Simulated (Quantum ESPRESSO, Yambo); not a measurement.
# InP (F-43m): Bethe-Salpeter spectra with Yambo, part 3 of 3

Wanted: excitons and ε₂ of InP (F-43m), with cost.

Quantum ESPRESSO 7.5 and Yambo 5.3.0; PBE and many-body steps on it, plane waves. Known limits of the many-body steps: not at the basis limit; mesh may overstate the screening; coarse k mesh; bindings not settled in the k mesh.

So far. Step 9 (Finite momentum (q 3)): The lowest state lies at 2.069 eV.

The database entry behind the starting cell differs from later determinations by our own check (0.1 to 0.3 % short, probably kX units), so it need not match the best structure at ambient conditions.

## Step 11: One G vector in the direct term

Level of this step: Bethe-Salpeter equation on PBE with a scissors shift with spin-orbit coupling, plane waves, norm-conserving pseudopotentials (Yambo).

bse9.in reads:

```
optics
bss
bse
em1s
dipoles
rim_cut
RandQpts= 1000000
RandGvec= 1 RL
Chimod= "HARTREE"
BSKmod= "SEX"
BSEmod= "resonant"
BSSmod= "d"
BSENGexx= 30 Ry
BSENGBlk= 1 RL
% BSEQptR
 1 | 1 |
%
% BSEBands
 23 | 30 |
%
% BEnRange
 0 | 4 | eV
%
% BDmRange
 0.1 | 0.1 | eV
%
BEnSteps= 81
% BLongDir
 1 | 0 | 0 |
%
% BndsRnXs
 1 | 94 |
%
NGsBlkXs= 6 Ry
% LongDrXs
 1 | 1 | 1 |
%
% KfnQP_E
 0.682 | 1.0 | 1.0 |
%
WRbsWF
```

Run with:

```bash
$ OMP_NUM_THREADS=1 mpirun -n 4 yambo -F bse9.in -J bse9,bse3_W -C bse9 > bse9.log
```

The program printed:

```text
 Yambo, version 5.3.0

 [02] CORE Variables Setup
 =========================

  [... cell, symmetries and grids as in the set-up ...]

  [02.05] Energies & Occupations
  ==============================

  [X] === General ===
  [X] Electronic Temperature                        :  0.000000  0.000000 [eV K]
  [X] Bosonic    Temperature                        :  0.000000  0.000000 [eV K]
  [X] Finite Temperature mode                       : no
  [X] El. density                                   :  0.51656E+24 [cm-3]
  [X] Fermi Level                                   :  8.349752 [eV]

  [X] === Gaps and Widths ===
  [X] Conduction Band Min                           :  0.680775 [eV]
  [X] Valence Band Max                              :  0.000000 [eV]
  [X] Filled Bands                                  :  26
  [X] Empty Bands                                   :   27  174
  [X] Direct Gap                                    :  0.680775 [eV]
  [X] Direct Gap localized at k                     :  1
  [X] Indirect Gap                                  :  0.680775 [eV]
  [X] Indirect Gap between kpts                     :  1  1
  [X] Last valence band width                       :  2.878446 [eV]
  [X] 1st conduction band width                     :  3.579530 [eV]

 [03] Transferred momenta grid and indexing
 ==========================================

 IBZ Q-points                                      :   8
 BZ  Q-points                                      :   64

 K/Q-points units:
 rlu = crystal or reduced units; cc = cartesian coordinates; iku = interal k-units

 Q [1]          [rlu]:  0.000000  0.000000  0.000000
 Q [2]          [rlu]:  0.54193E-16  0.26437E-16  0.25000
 Q [3]          [rlu]: -0.10839E-15 -0.52875E-16 -0.50000
[...]
[K+QP] === Gaps and Widths ===
  [K+QP] Conduction Band Min                        :  1.362775 [eV]
  [K+QP] Valence Band Max                           :  0.000000 [eV]
  [K+QP] Filled Bands                               :  26
  [K+QP] Empty Bands                                :   27  174
  [K+QP] Direct Gap                                 :  1.362775 [eV]
  [K+QP] Direct Gap localized at k                  :  1
  [K+QP] Indirect Gap                               :  1.362775 [eV]
  [K+QP] Indirect Gap between kpts                  :  1  1
  [K+QP] Last valence band width                    :  2.878446 [eV]
  [K+QP] 1st conduction band width                  :  3.579530 [eV]

  [coarse-grid] Minimum Bare Gap        [ev]:  0.680775
  [coarse-grid] Minimum Gap Correction  [ev]:  0.682000

  Eqp @ K [1]
  -114.9712 -114.9712  -78.0785  -78.0785  -71.4338  -71.4338  -71.4338  -71.4338
  -14.67299 -14.67299 -14.67299 -14.67299 -13.89051 -13.89051 -13.78794 -13.78794
   -13.7879     -13.7879     -11.5492     -11.5492    -0.988963E-1 -0.988963E-1 -0.477223E-8 -0.266629E-8
[...]
Eqp @ K [2]
[...]
Eqp @ K [3]
[...]
Eqp @ K [4]
[...]
Eqp @ K [5]
[...]
[... 2 further k-points ...]
  Eqp @ K [8]
[...]
12.71685  12.78578  15.13853  15.15267  17.26701  17.48643  18.01182  18.02790
   18.06480  18.22788  18.26054  18.26110  19.18583  19.18602  19.65878  19.67693

 [06] Dipoles
 ============

  [06.01] Setup: observables and procedures
  =========================================

  [WARNING] [r,Vnl^pseudo] included in position and velocity dipoles.

  [WARNING] In case H contains other non local terms, these are neglected

 [07] Static Dielectric Matrix
 =============================

    [08.01.05.02] Main kernel loop
    ==============================

    [08.01.05.03] Wave-Function Phases
    ==================================

    [BSE] WF phases found       :  37.17448 [o/o]

   [08.01.06] BSE solver(s) @q1
   ============================

   [08.01.07] Diago Solver @q1
   ===========================

 [11] Game Over & Game summary
```

The run ended normally, though the input holds a fault or crude settings.

The fault put into this input: one G vector in the direct term.

## Step 12: Empty states on the mesh, 6×6×6 mesh, 62 bands

This step: Quantum ESPRESSO 7.5; DFT, PBE with spin-orbit coupling, plane waves, norm-conserving pseudopotentials.

pw.in reads:

```
&control
  calculation = 'nscf'
  prefix = 'x'
  outdir = 'o'
  pseudo_dir = 'pseudo'
/
&system
  ibrav = 0
  nat = 2
  ntyp = 2
  ecutwfc = 80.0
  nbnd = 62
  force_symmorphic = .true.
  noncolin = .true.
  lspinorb = .true.
/
&electrons
  conv_thr = 1e-9
  electron_maxstep = 80
  diago_full_acc = .true.
  diago_thr_init = 5e-6
/
ATOMIC_SPECIES
  In 114.82 In.upf
  P 30.974 P.upf
CELL_PARAMETERS angstrom
  0.0000000000 2.9305000000 2.9305000000
  2.9305000000 -0.0000000000 2.9305000000
  2.9305000000 2.9305000000 0.0000000000
ATOMIC_POSITIONS crystal
  In 0.0000000000 0.0000000000 0.0000000000
  P 0.2500000000 0.2500000000 0.2500000000
K_POINTS automatic
  6 6 6 0 0 0
```

Run with:

```bash
$ OMP_NUM_THREADS=1 mpirun -n 4 pw.x -nk 4 -in pw.in > pw.out
```

The program printed:

```text
[banner, memory and clock lines left out]
Program PWSCF v.7.5 starts

     Atomic positions and unit cell read from directory:
     o/x.save/

     Message from routine setup:
     using ibrav=0 with symmetry is DISCOURAGED, use correct ibrav instead

     G-vector sticks info

     bravais-lattice index     =            0
     lattice parameter (alat)  =       7.8317  a.u.
     unit-cell volume          =     339.6658 (a.u.)^3
     number of atoms/cell      =            2
     number of atomic types    =            2
     number of electrons       =        26.00
[...]
31.6912  31.7180  32.8525  32.8525  32.9590  32.9814

          k = 0.2357 0.2357-0.2357 (  4128 PWs)   bands (ev):

  -106.6215-106.6215 -69.7288 -69.7288 -63.0842 -63.0842 -63.0841 -63.0841
[...]
22.1663  22.1663  23.3099  23.3099  23.4115  23.4198  23.8693  23.8693
    24.8638  24.8666  24.8666  24.8994  28.3108  28.3108  31.5081  31.5081
    31.5190  31.5327  32.9136  32.9136  33.1273  33.1383

          k =-0.3536-0.3536 0.3536 (  4092 PWs)   bands (ev):

     [... further k-points ...]

     highest occupied, lowest unoccupied level (ev):     8.3498    9.0305

     XML data file, pseudopotentials, collected wavefunctions
```

The job ended after 20 s (4 MPI ranks; peak memory 0.45 GiB; 80 s of CPU time).

Numbers from this step:

* gap: 0.6808 eV
* k of the valence top: 0, 0, 0
* k of the conduction bottom: 0, 0, 0
* least direct gap: 0.6808 eV
* k points computed: 16
* lowest point of the top converged band, above the valence top: 20.49 eV

On this mesh the gap is 0.681 eV.

## Step 13: Conversion and set-up

This step: Yambo 5.3.0; conversion and set-up on PBE with spin-orbit coupling, plane waves, norm-conserving pseudopotentials.

Run with:

```bash
$ (cd o/x.save; p2y > p2y.log; mv SAVE ../..); yambo > setup.log
```

The program printed:

```text
 Yambo, version 5.3.0

 [02] CORE Variables Setup
 =========================

  [02.01] Unit cells
  ==================

  Cell kind             :  FCC
  Atoms in the cell     :  In  P
  number of In atoms    :  1
  number of P  atoms    :  1

  List of atomic masses
  Mass of In    :  114.8200
  Mass of P     :  30.97400

  List of atomic coordinates    : [cc]
  In1       :  0.000000  0.000000  0.000000  order 1
  P1       :  2.768921  2.768921  2.768921  order 2

  Alat factors          :  5.537842  5.537842  5.537842 [a.u.]
  Direct lattice volume :  339.6658 [a.u.]
[...]
Q [ 1]         [rlu]:  0.000000  0.000000  0.000000
 Q [ 2]         [rlu]: -0.14276E-17 -0.14276E-17  0.16667
 Q [ 3]         [rlu]: -0.28552E-17 -0.28552E-17  0.33333
[...]
Q [ 8]         [rlu]: -0.10534E-16  0.16667     -0.33333
 Q [ 9]         [rlu]:  0.28552E-17  0.16667     -0.16667
 Q [10]         [rlu]: -0.11650E-18  0.33333      0.33333
     [... 4 further rows ...]
 Q [15]         [rlu]:  0.166667  0.333333 -0.333333
 Q [16]         [rlu]:  0.166667 -0.500000 -0.333333

  [03.01] X indexes
  =================

   [03.01.01] Sigma indexes
   ========================

 [06] Game Over & Game summary
```

## Step 14: k mesh (6×6×6)

This step: Bethe-Salpeter equation on PBE with a scissors shift with spin-orbit coupling, plane waves, norm-conserving pseudopotentials.

bse11.in, as its differences from bse9.in of step 11:

```diff
@@ -13,3 +13,3 @@
 BSENGexx= 30 Ry
-BSENGBlk= 1 RL
+BSENGBlk= 4 Ry
 % BSEQptR
@@ -18,3 +18,3 @@
 % BSEBands
- 23 | 30 |
+ 21 | 30 |
 %
@@ -31,5 +31,5 @@
 % BndsRnXs
- 1 | 94 |
+ 1 | 62 |
 %
-NGsBlkXs= 6 Ry
+NGsBlkXs= 4 Ry
 % LongDrXs
```

Run with:

```bash
$ OMP_NUM_THREADS=1 mpirun -n 4 yambo -F bse11.in -J bse11 -C bse11 > bse11.log
```

The program printed:

```text
 Yambo, version 5.3.0

 [02] CORE Variables Setup
 =========================

  [... cell, symmetries and grids as in the set-up ...]

  [02.05] Energies & Occupations
  ==============================

  [X] === General ===
  [X] Electronic Temperature                        :  0.000000  0.000000 [eV K]
  [X] Bosonic    Temperature                        :  0.000000  0.000000 [eV K]
  [X] Finite Temperature mode                       : no
  [X] El. density                                   :  0.51656E+24 [cm-3]
[...]
[08.01.04] Independent Particles properties @q1
   ===============================================

   ==========================================================

   [BSE] Exchange components :   965
   [BSE] Correlation components :   65  283

    [08.01.05.01] Screened interaction header I/O
    =============================================

    [08.01.05.02] Main kernel loop
    ==============================

    [08.01.05.03] Wave-Function Phases
    ==================================

    [BSE] WF phases found       :  54.06250 [o/o]

   [08.01.06] BSE solver(s) @q1
   ============================

   [08.01.07] Diago Solver @q1
   ===========================

 [11] Game Over & Game summary
```

Numbers from this step:

| Item | Value |
| --- | --- |
| transitions in the window | 5184 |
| direct gap of the transition levels | 1.363 eV |
| lowest state | 1.275 eV |
| first strong exciton (over a fiftieth of the strongest listed) | 1.280 eV |
| binding of the lowest state below the direct gap | 0.08813 eV |
| Coulomb term of one mesh cell | 0.09689 eV |

The binding is 0.91 times the screened Coulomb term of one mesh cell (0.10 eV), so it is not shown settled.

The lowest state lies at 1.275 eV, 0.088 eV under the direct gap.

The ε₂ has structure finer than the step of the table below, so its rows give means over 0.2 eV, whole bins alone (the curve runs from 0 to 4 eV). Peaks (eV: height): BSE 1.30: 29.8, 2.65: 28.9, 3.00: 24.7, 3.70: 13.6; no electron-hole interaction 1.35: 25.6, 2.80: 19.0, 3.10: 22.5, 3.80: 10.7.

Field along x; broadening 0.1 eV; transition window only. Limits: finite bands, cutoff and mesh; exciton not shown settled in the k mesh. Table of ε₂ by photon energy; means over each step:

| photon energy (eV) | BSE | no electron-hole interaction |
| --- | --- | --- |
| 0.2 | 0.422 | 0.331 |
| 0.4 | 0.580 | 0.443 |
| 0.6 | 0.876 | 0.640 |
| 0.8 | 1.57 | 1.06 |
| 1.0 | 3.99 | 2.26 |
| 1.2 | 18.1 | 8.68 |
| 1.4 | 19.8 | 22.2 |
| 1.6 | 4.93 | 7.55 |
| 1.8 | 2.23 | 2.36 |
| 2.0 | 1.88 | 1.51 |
| 2.2 | 2.52 | 1.53 |
| 2.4 | 5.83 | 2.36 |
| 2.6 | 21.9 | 6.96 |
| 2.8 | 21.5 | 17.1 |
| 3.0 | 22.9 | 17.1 |
| 3.2 | 9.51 | 17.6 |
| 3.4 | 4.38 | 5.58 |
| 3.6 | 8.02 | 4.27 |
| 3.8 | 10.4 | 9.04 |

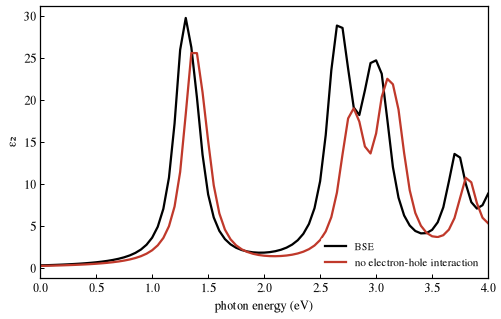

ε₂ against photon energy.

The window of bands is narrower than in the first exciton run, so this row is not like for like with it.

## Step 15: The runs together

| run | mesh | transitions | broadening (eV) | direct gap (eV) | lowest state (eV) | binding (eV) | mesh cell's term (eV) | tallest peak (eV) | height |
| --- | --- | --- | --- | --- | --- | --- | --- | --- | --- |
| excitons | 4×4×4 | 3072 | 0.1 | 1.363 | 1.289 | 0.074 | 0.068 | 1.35 | 97.9 |
| levels from G0W0 | 4×4×4 | 1536 | 0.1 | 1.362 | 1.290 | 0.072 | 0.068 | 1.35 | 96.3 |
| beyond Tamm-Dancoff | 4×4×4 | 1024 | 0.1 | 1.363 | 1.291 | 0.072 | 0.068 | 2.90 | 82.3 |
| finite momentum (q 2) | 4×4×4 | 1536 | 0.1 | - | 1.827 | - | - | 3.85 | 3.14 |
| finite momentum (q 3) | 4×4×4 | 1536 | 0.1 | - | 2.069 | - | - | 3.85 | 0.332 |
| RPA with local fields (no direct term) | 4×4×4 | 3072 | 0.1 | 1.363 | - | - | - | 1.40 | 86.0 |
| k mesh (6×6×6) | 6×6×6 | 5184 | 0.1 | 1.363 | 1.275 | 0.088 | 0.097 | 1.30 | 29.8 |

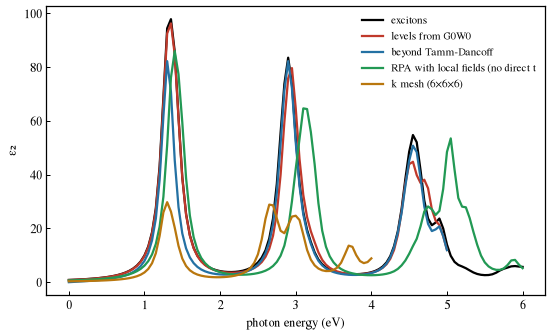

The spectra of the runs.

## Step 16: Results

```yaml
excitons: lowest state 1.289 eV (not settled in the k mesh)
levels_from_g0w0: lowest state 1.290 eV (not settled in the k mesh)
beyond_tamm_dancoff: lowest state 1.291 eV (not settled in the k mesh)
finite_momentum_q_2: lowest state 1.827 eV (not settled in the k mesh)
finite_momentum_q_3: lowest state 2.069 eV (not settled in the k mesh)
rpa_with_local_fields_no_direct_term: tallest peak 1.4 eV
k_mesh_6x6x6: lowest state 1.275 eV (not settled in the k mesh)
```

In words: On the 4×4×4 mesh the lowest exciton lies at 1.289 eV, 0.074 eV below the direct gap; one cell of the mesh carries a screened Coulomb term of 0.07 eV, so this binding is not shown settled. That state is dark or weak; the first strong one lies at 1.305 eV. Bindings below are those of the lowest state. Levels from G0W0, against «excitons (4×4×4)»: the lowest state stays within 0.01 eV (keys changed: BSEBands, BEnRange, KfnQP_E, BEnSteps and the band window). Beyond Tamm-Dancoff, against «excitons (4×4×4)»: the lowest state stays within 0.01 eV (keys changed: BSEBands, BSEmod, BEnRange, BEnSteps and the band window). Finite momentum (q 2), against «excitons (4×4×4)»: the lowest state moves by +0.538 eV (keys changed: BSEBands, BSEQptR, BEnRange, BEnSteps and the band window). Finite momentum (q 3), against «excitons (4×4×4)»: the lowest state moves by +0.780 eV (keys changed: BSEBands, BSEQptR, BEnRange, BEnSteps and the band window). RPA with local fields (no direct term), against «excitons (4×4×4)»: the tallest peak goes from 1.35 eV to 1.40 eV (keys changed: BSKmod, BSSmod and BSHayTrs). k mesh (6×6×6), against «excitons (4×4×4)»: the lowest state moves by −0.014 eV (keys changed: BndsRnXs, NGsBlkXs, BSEBands, BSENGBlk, BEnRange, BEnSteps, the mesh and the band window). A rigid shift treats all transitions alike. In the G0W0 table the openings from the upper filled bands to the empty bands at the same k run from +0.49 to +1.04 eV (median +0.73), where the shift is +0.68 eV, so peaks stand off by such differences. Lines within a few meV of each other can be one level split by numerical noise, or distinct levels. Screening is static and electronic alone, and only transitions inside the band window count. The 4×4×4 mesh is coarse for this cell, which bears on the long-range parts of exchange and screening. The RPA ε∞ on this mesh reaches over 25; with a narrow direct gap a coarse mesh can overstate it, and the correction is then too small.

[Paths, hosts, dates, memory and timing lines, banners, echoed tables and standing remarks are left out of the program output.]

[Logs are printed without paths, hosts, clocks, repeated set-up lines and the standing remarks that a program may print on its own settings, such as how far it seeks lower states.]

[Runs of the session that timed out or met a known fault of the program may be left out.]

[Hosts, paths, dates, database ids (printed as entryN), source tags and the programs' standing remarks are cut or masked in the printed files.]
